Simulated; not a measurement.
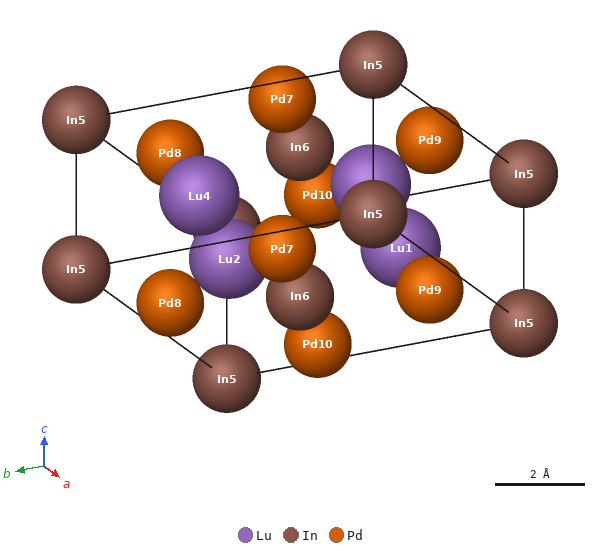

*The input geometry (spheres-only view of the cell of the calculation, seen at an oblique angle; atoms are numbered from 1 in the order of the input). An atom can appear more than once, as a periodic image.*

# Lu$_{2}$InPd$_{2}$: geometry relaxation (part 1 of 2)

System: Lu$_{2}$InPd$_{2}$ (10 atoms in the cell).
Method: DFT PBEsol, scalar-relativistic, plane waves, PAW, no spin polarisation.

The structure derives from a Materials Project entry. It belongs to a series of runs on one base structure; here: Gd -> Lu on all its sites, cell and atoms relaxed. Figures and captions count atoms from 1; the log counts them from 0 in places.

### What the program printed
```
Engine: dft, aarch64-unknown-linux-gnu
Pseudopotentials: kind: paw
Pseudopotential: Lu, paw, valence charge 25, recommended cutoff 420 eV (normal), Lu.paw
Pseudopotential: In, paw, valence charge 13, recommended cutoff 420 eV (normal), In.paw
Pseudopotential: Pd, paw, valence charge 18, recommended cutoff 420 eV (normal), Pd.paw
Functional definition: PBEsol
  exchange = pbesol_x
  correlation = pbesol_c
Crystal: 10 atoms, lattice volume = 207.321 Å³
Basis set: ecut = 420 eV, 4029 PW (Γ), exchange–correlation on 108×108×50 points (8 copies of the dense FFT grid, shifted against one another)
Bands: 119, of which v1, the nominal top of the filled ones, is band 99 counted from 1 (98 counted from 0)
Symmetry: 16 space group operations
Space group: P4/mbm (ITA 127), of the structure as read, at distance tolerance 5.9e-5 Å
k-points: 30 of 128
Non-local potential: Lu, projectors of the file, l = 0: 3, l = 1: 2, l = 2: 2, l = 3: 3
Non-local potential: In, projectors of the file, l = 0: 2, l = 1: 2, l = 2: 2, l = 3: 2
Non-local potential: Pd, projectors of the file, l = 0: 2, l = 1: 2, l = 2: 2, l = 3: 1
PAW form: soft (Blöchl's): semilocal exchange-correlation on the pseudo side does not see the compensation charge
PAW frozen core: Lu, regenerated for the run's functional, and the local potential with it (the file was generated under x = pbe(κ = 0.804, μ = 0.2195149727645171), c = pbe(β = 0.06672455060314922))
PAW frozen core: In, regenerated for the run's functional, and the local potential with it (the file was generated under x = pbe(κ = 0.804, μ = 0.2195149727645171), c = pbe(β = 0.06672455060314922))
PAW frozen core: Pd, regenerated for the run's functional, and the local potential with it (the file was generated under x = pbe(κ = 0.804, μ = 0.2195149727645171), c = pbe(β = 0.06672455060314922))
PAW one-centre angular grid: Lu, 590 points (default); XC on 64 Gauss nodes
PAW one-centre angular grid: In, 590 points (default); XC on 64 Gauss nodes
PAW one-centre angular grid: Pd, 590 points (default); XC on 64 Gauss nodes
Initial density: superposition of atomic densities (neutral atoms: chi_scale 0, normalization atom), corrected by the library's trained network
Initial wavefunctions: pseudopotential atomic-orbital guess
Functional: x = pbesol(κ = 0.804, μ = 0.12345679012345678), c = pbesol(β = 0.046)
SCF iter   1: F=—  HF=-97131.885517 eV  |F-HF|=—  |Δ(HF+E_count)|=         —  Δρ=8.83e-3  dr2=2.02e-1  ethr=1.77e-3  ⟨swp⟩=5.6  Hψ=14855  notcnv=0  defer=34
preconditioner: auto → Kerker (q_TF=auto, 2.707 Å⁻¹)  [metal: Δε(μ)=0.028 eV  Ē_g=11.817 eV  σ=0.050 eV  W_gap=0.30  n_scr=78 (ndim 8)  ℏωp=32.4 eV  f_vac=0.000  D(μ)=6.59/eV (n_scr^D=50)]
SCF iter   2: F=—  HF=-97131.842266 eV  |F-HF|=—  |Δ(HF+E_count)|=   4.33e-2  Δρ=3.36e-3  dr2=3.48e-2  ethr=1.02e-4  ⟨swp⟩=3.1  Hψ=7389  notcnv=0  defer=383
SCF iter   3: F=—  HF=-97131.838453 eV  |F-HF|=—  |Δ(HF+E_count)|=   3.81e-3  Δρ=1.12e-3  dr2=3.03e-3  ethr=1.76e-5  ⟨swp⟩=2.1  Hψ=5155  notcnv=0  defer=383
SCF iter   4: F=—  HF=-97131.837267 eV  |F-HF|=—  |Δ(HF+E_count)|=   1.19e-3  Δρ=7.69e-4  dr2=2.13e-3  ethr=1.53e-6  ⟨swp⟩=3.0  Hψ=6932  notcnv=0  defer=383
SCF iter   5: F=—  HF=-97131.836678 eV  |F-HF|=—  |Δ(HF+E_count)|=   5.89e-4  Δρ=3.12e-4  dr2=5.59e-4  ethr=1.08e-6  ⟨swp⟩=2.0  Hψ=5003  notcnv=0  defer=383
SCF iter   6: F=—  HF=-97131.836568 eV  |F-HF|=—  |Δ(HF+E_count)|=   1.10e-4  Δρ=1.16e-4  dr2=4.77e-5  ethr=2.82e-7  ⟨swp⟩=2.0  Hψ=5715  notcnv=0  defer=383
SCF iter   7: F=—  HF=-97131.836666 eV  |F-HF|=—  |Δ(HF+E_count)|=   9.81e-5  Δρ=3.01e-5  dr2=4.20e-6  ethr=2.41e-8  ⟨swp⟩=2.4  Hψ=6259  notcnv=0  defer=383
SCF iter   8: F=—  HF=-97131.836664 eV  |F-HF|=—  |Δ(HF+E_count)|=   1.87e-6  Δρ=9.94e-6  dr2=3.76e-7  ethr=2.12e-9  ⟨swp⟩=2.6  Hψ=7204  notcnv=0  defer=383
SCF iter   9: F=-97131.836664 eV  HF=-97131.836664 eV  |F-HF|=2.87e-8  |Δ(HF+E_count)|=   1.40e-8  Δρ=3.93e-6  dr2=4.19e-8  ethr=5.05e-11  ⟨swp⟩=12.6  Hψ=24017  notcnv=0
SCF 1 converged in 9 iterations: F = -97131.836664 eV  dr2 = 4.19e-8
  greatest PAW one-centre occupation: 0.999 electrons in one spin orbital (limit 2), on the Pd atom at site 9 (counted from 0), in its partial waves of l = 0
relax step   1: F+E_penalty+E_count = -97131.83666433 eV  Δ(F+E_penalty+E_count) = +0.000e0 eV  max|allowed force component| = 6.850e-2 eV/Å  Δτ_max = 0.0000 Å  P = -1.915 GPa  Ω = 207.321 Å³  (9 SCF iters, dr2 threshold 1.00e-7 eV, accepted)
Crystal: 10 atoms, lattice volume = 196.652 Å³
Basis set: ecut = 420 eV, 3843 PW (Γ), exchange–correlation on 108×108×50 points (8 copies of the dense FFT grid, shifted against one another)
Initial density: handed on by an earlier stage of this run
Initial wavefunctions: those handed on with the density
iter 1 solved again at ethr=4.64e-4 eV; its pass at ethr=3.10e-3 eV (dr2=9.18e-1 eV) is discarded
SCF iter   1: F=—  HF=-97132.066674 eV  |F-HF|=—  |Δ(HF+E_count)|=         —  Δρ=1.66e-2  dr2=9.15e-1  ethr=4.64e-4  ⟨swp⟩=3.4  Hψ=23976  notcnv=0
preconditioner: auto → Kerker (q_TF=auto, 2.731 Å⁻¹)  [metal: Δε(μ)=0.022 eV  Ē_g=11.982 eV  σ=0.050 eV  W_gap=0.24  n_scr=78 (ndim 8)  ℏωp=33.3 eV  f_vac=0.000  D(μ)=5.50/eV (n_scr^D=38)]
SCF iter   2: F=—  HF=-97131.918653 eV  |F-HF|=—  |Δ(HF+E_count)|=   1.48e-1  Δρ=9.21e-3  dr2=3.25e-1  ethr=4.62e-4  ⟨swp⟩=3.3  Hψ=4968  notcnv=0  defer=11
SCF iter   3: F=—  HF=-97131.880835 eV  |F-HF|=—  |Δ(HF+E_count)|=   3.78e-2  Δρ=4.70e-3  dr2=3.32e-2  ethr=1.64e-4  ⟨swp⟩=4.2  Hψ=8132  notcnv=0  defer=309
SCF iter   4: F=—  HF=-97131.877568 eV  |F-HF|=—  |Δ(HF+E_count)|=   3.27e-3  Δρ=2.40e-3  dr2=6.24e-3  ethr=1.68e-5  ⟨swp⟩=3.0  Hψ=9009  notcnv=0  defer=406
SCF iter   5: F=—  HF=-97131.871276 eV  |F-HF|=—  |Δ(HF+E_count)|=   6.29e-3  Δρ=1.64e-3  dr2=7.81e-3  ethr=3.15e-6  ⟨swp⟩=4.0  Hψ=10203  notcnv=0  defer=406
SCF iter   6: F=—  HF=-97131.869820 eV  |F-HF|=—  |Δ(HF+E_count)|=   1.46e-3  Δρ=3.07e-4  dr2=2.92e-4  ethr=3.15e-6  ⟨swp⟩=2.0  Hψ=4914  notcnv=0  defer=406
SCF iter   7: F=—  HF=-97131.869890 eV  |F-HF|=—  |Δ(HF+E_count)|=   7.02e-5  Δρ=2.05e-4  dr2=1.20e-4  ethr=1.47e-7  ⟨swp⟩=3.0  Hψ=6963  notcnv=0  defer=406
SCF iter   8: F=—  HF=-97131.869866 eV  |F-HF|=—  |Δ(HF+E_count)|=   2.40e-5  Δρ=3.67e-5  dr2=1.82e-6  ethr=6.07e-8  ⟨swp⟩=2.5  Hψ=6096  notcnv=0  defer=406
SCF iter   9: F=-97131.869865 eV  HF=-97131.869865 eV  |F-HF|=2.67e-7  |Δ(HF+E_count)|=   9.87e-7  Δρ=1.29e-5  dr2=3.78e-7  ethr=5.05e-10  ⟨swp⟩=17.9  Hψ=31964  notcnv=0
SCF 2 converged in 9 iterations: F = -97131.869865 eV  dr2 = 3.78e-7
relax step   2: F+E_penalty+E_count = -97131.86986457 eV  Δ(F+E_penalty+E_count) = -3.320e-2 eV  max|allowed force component| = 5.612e-2 eV/Å  Δτ_max = 0.0471 Å  P = +3.483 GPa  Ω = 196.652 Å³  energy of the carried Pulay correction = +3.485e-3 eV  (9 SCF iters, dr2 threshold 1.00e-6 eV, accepted)
Crystal: 10 atoms, lattice volume = 202.689 Å³
Basis set: ecut = 420 eV, 3931 PW (Γ), exchange–correlation on 108×108×50 points (8 copies of the dense FFT grid, shifted against one another)
iter 1 solved again at ethr=1.20e-4 eV; its pass at ethr=3.10e-3 eV (dr2=2.38e-1 eV) is discarded
SCF iter   1: F=—  HF=-97131.985823 eV  |F-HF|=—  |Δ(HF+E_count)|=         —  Δρ=8.12e-3  dr2=2.39e-1  ethr=1.20e-4  ⟨swp⟩=4.0  Hψ=22424  notcnv=0  defer=1
preconditioner: auto → Kerker (q_TF=auto, 2.718 Å⁻¹)  [metal: Δε(μ)=0.031 eV  Ē_g=11.900 eV  σ=0.050 eV  W_gap=0.34  n_scr=78 (ndim 8)  ℏωp=32.8 eV  f_vac=0.000  D(μ)=4.83/eV (n_scr^D=30)]
SCF iter   2: F=—  HF=-97131.940755 eV  |F-HF|=—  |Δ(HF+E_count)|=   4.51e-2  Δρ=2.93e-3  dr2=2.12e-2  ethr=1.20e-4  ⟨swp⟩=3.3  Hψ=6036  notcnv=0
SCF iter   3: F=—  HF=-97131.937106 eV  |F-HF|=—  |Δ(HF+E_count)|=   3.65e-3  Δρ=1.60e-3  dr2=6.81e-3  ethr=1.07e-5  ⟨swp⟩=2.9  Hψ=8344  notcnv=0  defer=259
SCF iter   4: F=—  HF=-97131.935951 eV  |F-HF|=—  |Δ(HF+E_count)|=   1.15e-3  Δρ=7.66e-4  dr2=7.84e-4  ethr=3.44e-6  ⟨swp⟩=3.0  Hψ=9077  notcnv=0  defer=259
SCF iter   5: F=—  HF=-97131.935306 eV  |F-HF|=—  |Δ(HF+E_count)|=   6.44e-4  Δρ=2.99e-4  dr2=2.08e-4  ethr=3.96e-7  ⟨swp⟩=4.0  Hψ=9402  notcnv=0  defer=260
SCF iter   6: F=—  HF=-97131.935259 eV  |F-HF|=—  |Δ(HF+E_count)|=   4.68e-5  Δρ=1.30e-4  dr2=3.89e-5  ethr=1.05e-7  ⟨swp⟩=3.0  Hψ=8495  notcnv=0  defer=260
SCF iter   7: F=—  HF=-97131.935250 eV  |F-HF|=—  |Δ(HF+E_count)|=   9.63e-6  Δρ=8.30e-5  dr2=1.70e-5  ethr=1.96e-8  ⟨swp⟩=3.0  Hψ=8704  notcnv=0  defer=260
SCF iter   8: F=—  HF=-97131.935246 eV  |F-HF|=—  |Δ(HF+E_count)|=   4.23e-6  Δρ=2.60e-5  dr2=1.30e-6  ethr=8.59e-9  ⟨swp⟩=2.9  Hψ=6287  notcnv=0  defer=260
SCF iter   9: F=-97131.935245 eV  HF=-97131.935245 eV  |F-HF|=3.89e-8  |Δ(HF+E_count)|=   1.31e-7  Δρ=3.78e-6  dr2=3.05e-8  ethr=5.05e-10  ⟨swp⟩=15.6  Hψ=28331  notcnv=0
SCF 3 converged in 9 iterations: F = -97131.935245 eV  dr2 = 3.05e-8
relax step   3: F+E_penalty+E_count = -97131.93524538 eV  Δ(F+E_penalty+E_count) = -6.538e-2 eV  max|allowed force component| = 5.986e-2 eV/Å  Δτ_max = 0.0183 Å  P = +0.062 GPa  Ω = 202.689 Å³  energy of the carried Pulay correction = +1.491e-3 eV  (9 SCF iters, dr2 threshold 1.00e-6 eV, accepted)
Crystal: 10 atoms, lattice volume = 202.646 Å³
Basis set: ecut = 420 eV, 3951 PW (Γ), exchange–correlation on 108×108×50 points (8 copies of the dense FFT grid, shifted against one another)
iter 1 solved again at ethr=2.12e-6 eV; its pass at ethr=3.10e-3 eV (dr2=4.19e-3 eV) is discarded
SCF iter   1: F=—  HF=-97131.938051 eV  |F-HF|=—  |Δ(HF+E_count)|=         —  Δρ=1.19e-3  dr2=2.94e-3  ethr=2.12e-6  ⟨swp⟩=4.2  Hψ=21238  notcnv=0
preconditioner: auto → Kerker (q_TF=auto, 2.718 Å⁻¹)  [metal: Δε(μ)=0.028 eV  Ē_g=11.894 eV  σ=0.050 eV  W_gap=0.30  n_scr=78 (ndim 8)  ℏωp=32.8 eV  f_vac=0.000  D(μ)=4.70/eV (n_scr^D=30)]
SCF iter   2: F=—  HF=-97131.937388 eV  |F-HF|=—  |Δ(HF+E_count)|=   6.62e-4  Δρ=7.15e-4  dr2=1.07e-3  ethr=1.48e-6  ⟨swp⟩=2.0  Hψ=3951  notcnv=0
SCF iter   3: F=—  HF=-97131.937178 eV  |F-HF|=—  |Δ(HF+E_count)|=   2.10e-4  Δρ=2.19e-4  dr2=9.80e-5  ethr=5.39e-7  ⟨swp⟩=2.7  Hψ=6888  notcnv=0
SCF iter   4: F=—  HF=-97131.937281 eV  |F-HF|=—  |Δ(HF+E_count)|=   1.03e-4  Δρ=7.28e-5  dr2=1.17e-5  ethr=4.95e-8  ⟨swp⟩=3.3  Hψ=8341  notcnv=0
SCF iter   5: F=—  HF=-97131.937280 eV  |F-HF|=—  |Δ(HF+E_count)|=   1.36e-6  Δρ=4.27e-5  dr2=3.77e-6  ethr=5.93e-9  ⟨swp⟩=3.0  Hψ=9242  notcnv=0
SCF iter   6: F=—  HF=-97131.937279 eV  |F-HF|=—  |Δ(HF+E_count)|=   7.58e-7  Δρ=1.82e-5  dr2=5.26e-7  ethr=1.90e-9  ⟨swp⟩=3.3  Hψ=8626  notcnv=0
SCF iter   7: F=-97131.937279 eV  HF=-97131.937279 eV  |F-HF|=9.90e-8  |Δ(HF+E_count)|=   3.93e-7  Δρ=6.09e-6  dr2=1.35e-7  ethr=1.13e-10  ⟨swp⟩=11.8  Hψ=26359  notcnv=0
SCF 4 converged in 7 iterations: F = -97131.937279 eV  dr2 = 1.35e-7
relax step   4: F+E_penalty+E_count = -97131.93727867 eV  Δ(F+E_penalty+E_count) = -2.033e-3 eV  max|allowed force component| = 3.151e-2 eV/Å  Δτ_max = 0.0063 Å  P = +0.074 GPa  Ω = 202.646 Å³  energy of the carried Pulay correction = +1.505e-3 eV  (7 SCF iters, dr2 threshold 2.24e-7 eV, accepted)
Crystal: 10 atoms, lattice volume = 202.840 Å³
iter 1 solved again at ethr=1.62e-6 eV; its pass at ethr=3.10e-3 eV (dr2=3.21e-3 eV) is discarded
SCF iter   1: F=—  HF=-97131.938452 eV  |F-HF|=—  |Δ(HF+E_count)|=         —  Δρ=9.23e-4  dr2=2.94e-3  ethr=1.62e-6  ⟨swp⟩=3.6  Hψ=18448  notcnv=0
preconditioner: auto → Kerker (q_TF=auto, 2.717 Å⁻¹)  [metal: Δε(μ)=0.032 eV  Ē_g=11.893 eV  σ=0.050 eV  W_gap=0.34  n_scr=78 (ndim 8)  ℏωp=32.8 eV  f_vac=0.000  D(μ)=4.86/eV (n_scr^D=30)]
SCF iter   2: F=—  HF=-97131.937925 eV  |F-HF|=—  |Δ(HF+E_count)|=   5.27e-4  Δρ=4.51e-4  dr2=9.78e-4  ethr=1.48e-6  ⟨swp⟩=1.4  Hψ=4086  notcnv=0
SCF iter   3: F=—  HF=-97131.937778 eV  |F-HF|=—  |Δ(HF+E_count)|=   1.47e-4  Δρ=2.56e-4  dr2=9.02e-5  ethr=4.94e-7  ⟨swp⟩=3.1  Hψ=8571  notcnv=0
SCF iter   4: F=—  HF=-97131.937894 eV  |F-HF|=—  |Δ(HF+E_count)|=   1.16e-4  Δρ=1.08e-4  dr2=2.47e-5  ethr=4.55e-8  ⟨swp⟩=3.2  Hψ=8357  notcnv=0
SCF iter   5: F=—  HF=-97131.937899 eV  |F-HF|=—  |Δ(HF+E_count)|=   4.80e-6  Δρ=9.20e-5  dr2=1.58e-5  ethr=1.25e-8  ⟨swp⟩=4.0  Hψ=9902  notcnv=0
SCF iter   6: F=—  HF=-97131.937885 eV  |F-HF|=—  |Δ(HF+E_count)|=   1.39e-5  Δρ=3.51e-5  dr2=3.66e-6  ethr=7.98e-9  ⟨swp⟩=4.0  Hψ=8280  notcnv=0
SCF iter   7: F=—  HF=-97131.937885 eV  |F-HF|=—  |Δ(HF+E_count)|=   1.13e-7  Δρ=2.51e-5  dr2=1.46e-6  ethr=1.85e-9  ⟨swp⟩=3.1  Hψ=8302  notcnv=0
SCF iter   8: F=—  HF=-97131.937885 eV  |F-HF|=—  |Δ(HF+E_count)|=   2.99e-7  Δρ=8.58e-6  dr2=1.19e-7  ethr=7.38e-10  ⟨swp⟩=2.5  Hψ=6310  notcnv=0
SCF iter   9: F=-97131.937885 eV  HF=-97131.937885 eV  |F-HF|=1.86e-9  |Δ(HF+E_count)|=   2.10e-8  Δρ=9.51e-7  dr2=2.27e-9  ethr=5.56e-11  ⟨swp⟩=10.7  Hψ=24390  notcnv=0
SCF 5 converged in 9 iterations: F = -97131.937885 eV  dr2 = 2.27e-9
relax step   5: F+E_penalty+E_count = -97131.93788453 eV  Δ(F+E_penalty+E_count) = -6.059e-4 eV  max|allowed force component| = 1.242e-2 eV/Å  Δτ_max = 0.0069 Å  P = +0.016 GPa  Ω = 202.840 Å³  energy of the carried Pulay correction = +1.441e-3 eV  (9 SCF iters, dr2 threshold 1.10e-7 eV, accepted)
Crystal: 10 atoms, lattice volume = 202.853 Å³
iter 1 solved again at ethr=3.10e-8 eV; its pass at ethr=3.10e-3 eV (dr2=6.13e-5 eV) is discarded
SCF iter   1: F=—  HF=-97131.937859 eV  |F-HF|=—  |Δ(HF+E_count)|=         —  Δρ=1.85e-4  dr2=4.66e-5  ethr=3.10e-8  ⟨swp⟩=4.0  Hψ=17764  notcnv=0
preconditioner: auto → Kerker (q_TF=auto, 2.717 Å⁻¹)  [metal: Δε(μ)=0.029 eV  Ē_g=11.892 eV  σ=0.050 eV  W_gap=0.32  n_scr=78 (ndim 8)  ℏωp=32.8 eV  f_vac=0.000  D(μ)=4.86/eV (n_scr^D=30)]
SCF iter   2: F=—  HF=-97131.937926 eV  |F-HF|=—  |Δ(HF+E_count)|=   6.73e-5  Δρ=1.01e-4  dr2=1.44e-5  ethr=2.35e-8  ⟨swp⟩=1.7  Hψ=5069  notcnv=0
SCF iter   3: F=—  HF=-97131.937965 eV  |F-HF|=—  |Δ(HF+E_count)|=   3.89e-5  Δρ=3.49e-5  dr2=1.30e-6  ethr=7.27e-9  ⟨swp⟩=3.0  Hψ=8489  notcnv=0
SCF iter   4: F=—  HF=-97131.937965 eV  |F-HF|=—  |Δ(HF+E_count)|=   1.69e-7  Δρ=2.18e-5  dr2=1.19e-6  ethr=6.56e-10  ⟨swp⟩=3.1  Hψ=9135  notcnv=0
SCF iter   5: F=—  HF=-97131.937965 eV  |F-HF|=—  |Δ(HF+E_count)|=   2.73e-7  Δρ=7.57e-6  dr2=1.17e-7  ethr=5.99e-10  ⟨swp⟩=3.7  Hψ=8751  notcnv=0
SCF iter   6: F=—  HF=-97131.937965 eV  |F-HF|=—  |Δ(HF+E_count)|=   3.66e-8  Δρ=3.59e-6  dr2=3.53e-8  ethr=5.89e-11  ⟨swp⟩=3.1  Hψ=8722  notcnv=0
SCF iter   7: F=—  HF=-97131.937965 eV  |F-HF|=—  |Δ(HF+E_count)|=   4.54e-9  Δρ=2.38e-6  dr2=1.24e-8  ethr=1.78e-11  ⟨swp⟩=3.2  Hψ=8666  notcnv=0
SCF iter   8: F=-97131.937965 eV  HF=-97131.937965 eV  |F-HF|=1.16e-10  |Δ(HF+E_count)|=   2.50e-9  Δρ=5.27e-7  dr2=5.35e-10  ethr=4.87e-12  ⟨swp⟩=11.2  Hψ=23402  notcnv=0
SCF 6 converged in 8 iterations: F = -97131.937965 eV  dr2 = 5.35e-10
relax step   6: F+E_penalty+E_count = -97131.93796460 eV  Δ(F+E_penalty+E_count) = -8.007e-5 eV  max|allowed force component| = 1.416e-4 eV/Å  Δτ_max = 0.0010 Å  P = -0.002 GPa  Ω = 202.853 Å³  energy of the carried Pulay correction = +1.437e-3 eV  (8 SCF iters, dr2 threshold 9.64e-9 eV, accepted)
Basis set: ecut = 420 eV, 3951 PW (Γ), exchange–correlation on 108×108×48 points (8 copies of the dense FFT grid, shifted against one another)
Initial wavefunctions: pseudopotential atomic-orbital guess (no wavefunctions were taken with the density)
iter 1 solved again at ethr=6.40e-8 eV; its pass at ethr=3.10e-3 eV (dr2=1.27e-4 eV) is discarded
SCF iter   1: F=—  HF=-97131.936122 eV  |F-HF|=—  |Δ(HF+E_count)|=         —  Δρ=1.18e-4  dr2=1.78e-6  ethr=6.40e-8  ⟨swp⟩=5.1  Hψ=31629  notcnv=0
SCF iter   2: F=—  HF=-97131.936595 eV  |F-HF|=—  |Δ(HF+E_count)|=   4.73e-4  Δρ=6.10e-5  dr2=6.01e-7  ethr=9.01e-10  ⟨swp⟩=2.8  Hψ=7609  notcnv=0
SCF iter   3: F=—  HF=-97131.936597 eV  |F-HF|=—  |Δ(HF+E_count)|=   1.85e-6  Δρ=2.16e-5  dr2=6.82e-8  ethr=3.03e-10  ⟨swp⟩=3.3  Hψ=8160  notcnv=0
SCF iter   4: F=—  HF=-97131.936597 eV  |F-HF|=—  |Δ(HF+E_count)|=   1.86e-7  Δρ=4.23e-6  dr2=1.33e-8  ethr=3.45e-11  ⟨swp⟩=3.0  Hψ=8249  notcnv=0
SCF iter   5: F=—  HF=-97131.936597 eV  |F-HF|=—  |Δ(HF+E_count)|=   2.72e-9  Δρ=1.49e-6  dr2=1.59e-9  ethr=6.71e-12  ⟨swp⟩=2.2  Hψ=6512  notcnv=0
SCF iter   6: F=-97131.936597 eV  HF=-97131.936597 eV  |F-HF|=1.16e-10  |Δ(HF+E_count)|=  4.80e-10  Δρ=2.88e-7  dr2=1.23e-10  ethr=1.00e-12  ⟨swp⟩=7.9  Hψ=20599  notcnv=0
SCF 7 converged in 6 iterations: F = -97131.936597 eV  dr2 = 1.23e-10
  greatest PAW one-centre occupation: 0.999 electrons in one spin orbital (limit 2), on the Pd atom at site 8 (counted from 0), in its partial waves of l = 0
relax step   7: F+E_penalty+E_count = -97131.93659707 eV  Δ(F+E_penalty+E_count) = +1.368e-3 eV  max|allowed force component| = 1.626e-4 eV/Å  Δτ_max = 0.0000 Å  P = -0.001 GPa  Ω = 202.853 Å³  stress off target by 5.95e-3 GPa  SCF on the basis re-selected at this cell (its energy is not comparable with the rows above)  (6 SCF iters)
```

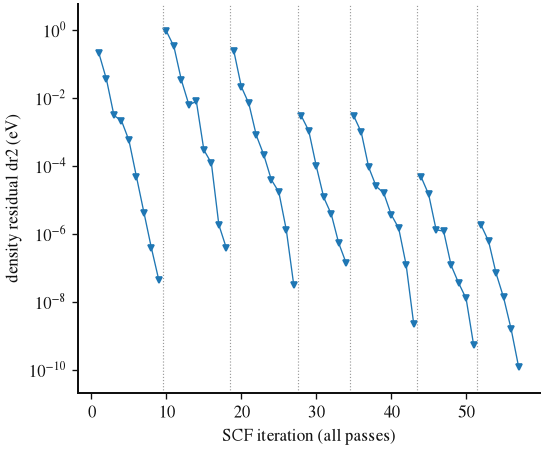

*Convergence of the self-consistent field: density residual dr2 against the SCF iteration. The dotted lines part the SCF passes of the relaxation: geometry steps, rejected trials and re-solves on a re-selected basis.*

The 7 passes take 6 to 9 iterations each, 57 in all.

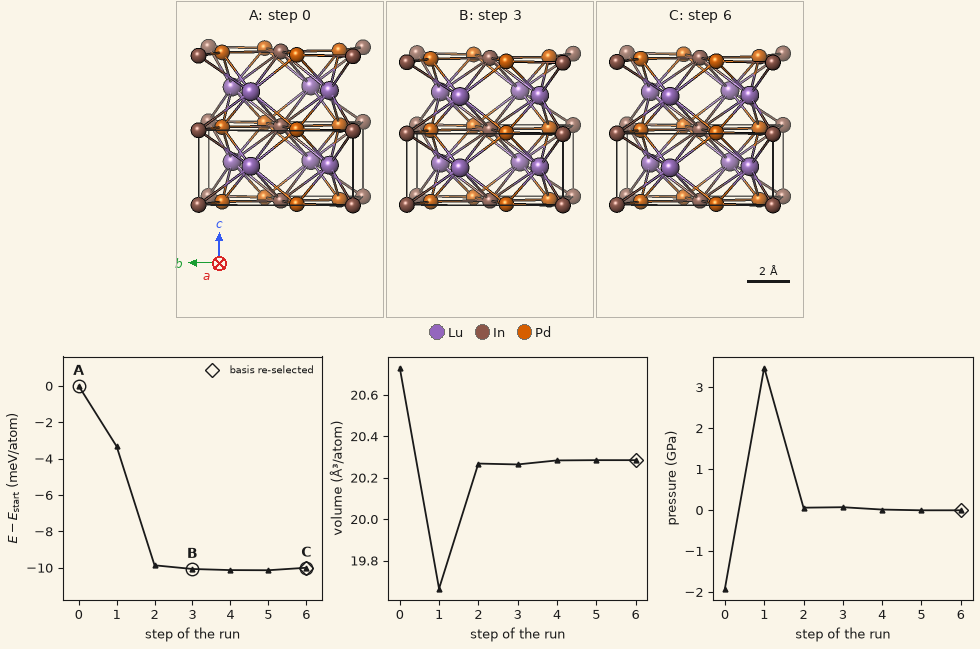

*Frames of the relaxation (ball-and-stick view of the cell of the calculation, repeated 1 × 1 × 2, seen at an oblique angle) above the curves, on which the letters mark them (the first geometry is step 0 here and step 1 in the log).*

The PBEsol cell relaxation behind this (10 atoms in its input) needed 79 s of wall time on 8 threads of Arm Neoverse V2, with a peak memory of 1.6 GiB. Command: `dft run input.yaml --threads 8 --pin off --max-ram 14336MiB --backend cpu --events-out ev --progress --plain --runs-dir out`. The host was shared with other jobs. The program was a development build.
